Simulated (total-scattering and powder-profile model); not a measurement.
# LiTi₂P₃O₁₂: G(r) from the crystal structure

LiTi₂P₃O₁₂ (space group R3̄c, No. 167), with a = 8.511 Å and c = 20.843 Å. G(r) = 4πr(ρ(r) − ρ₀) was simulated for X-rays from the atoms' positions and thermal motion, cut at Q = 24 Å⁻¹ as a measurement would be.

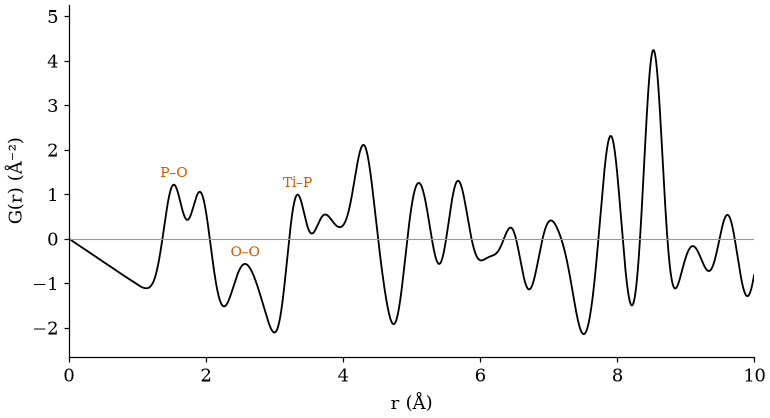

P–O pairs make the first peak, at 1.53 Å. In the structure P has four O neighbours at 1.53 Å. Next come Ti–O pairs at 1.88 to 1.98 Å. Below the first distance there are no pairs, so G(r) falls along −4πρ₀r, here with ρ₀ = 0.083 atoms/Å³. With X-rays a pair counts by the product of its electrons: Ti–Ti weighs 54 times as much as Li–Li.

| pair | distance (Å) | neighbours per first atom |
| --- | --- | --- |
| P–O | 1.53 | 4 |
| Ti–O | 1.88 to 1.98 | 6 |
| Li–O | 2.27 | 6 |
| O–O | 2.45 to 2.90 | 7.5 |
| Li–Ti | 2.96 | 2 |
| Ti–P | 3.27 to 3.34 | 6 |
| P–O | 3.34 | 2 |
